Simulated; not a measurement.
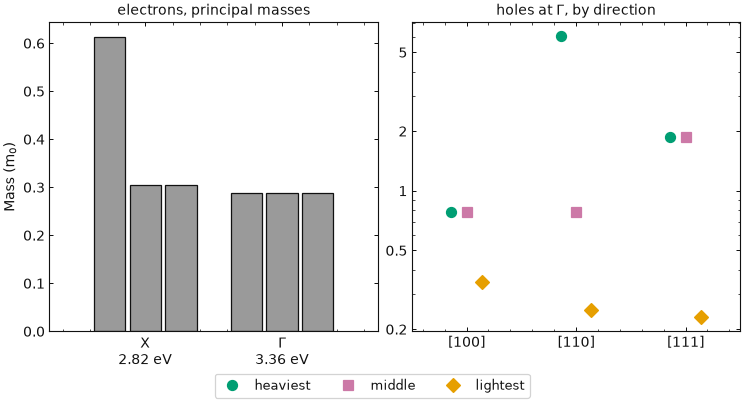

Effective masses at the band extrema of antifluorite-type Li2Se, space group Fm-3m, 3 atoms in the primitive cell, in a cell relaxed beforehand (cubic a = 5.945 Å), in units of the free-electron mass, from finite differences of the levels. Left, the three principal masses of each conduction valley, with its energy above the valence top; right, the masses of the bands that meet at the valence top.

Level of theory: PBEsol, all-electron LAPW, no spin polarisation, no spin-orbit coupling, 8×8×8 k mesh.

> What are the masses of the lowest valley?

It lies at X, 2.82 eV above the valence top, with one mass of 0.613 and two of 0.305. Its 3 equivalent valleys give a density-of-states mass N^(2/3) (m1 m2 m3)^(1/3) = 0.801, and averaged over them a conductivity mass 3/(1/m1 + 1/m2 + 1/m3) = 0.367.

> How do the hole masses depend on direction?

Along [100] 0.784, 0.784 and 0.348; along [110] 6.03, 0.784 and 0.251; along [111] 1.87, 1.87 and 0.23.

| valley | energy (eV) | valleys | m1 | m2 | m3 |
| --- | --- | --- | --- | --- | --- |
| X | 2.82 | 3 | 0.613 | 0.305 | 0.305 |
| Γ | 3.36 | 1 | 0.287 | 0.287 | 0.287 |

Spin-orbit coupling is left out, which matters for Se. LDA, GGA and most meta-GGA functionals understate gaps. Without spin-orbit coupling the bands that meet at the top aren't the heavy and light holes of experiment. An understated gap makes light masses too light.

Cost: the run behind this (3 atoms in its input) took 6.1 s on one thread of Arm Neoverse V2, with a peak memory of 0.24 GiB. Launch command: `dft run input.yaml --threads 1 --pin off --max-ram 3072MiB --backend cpu --events-out ev --progress --plain --runs-dir out`. The host was shared with other jobs. The program was a development build.
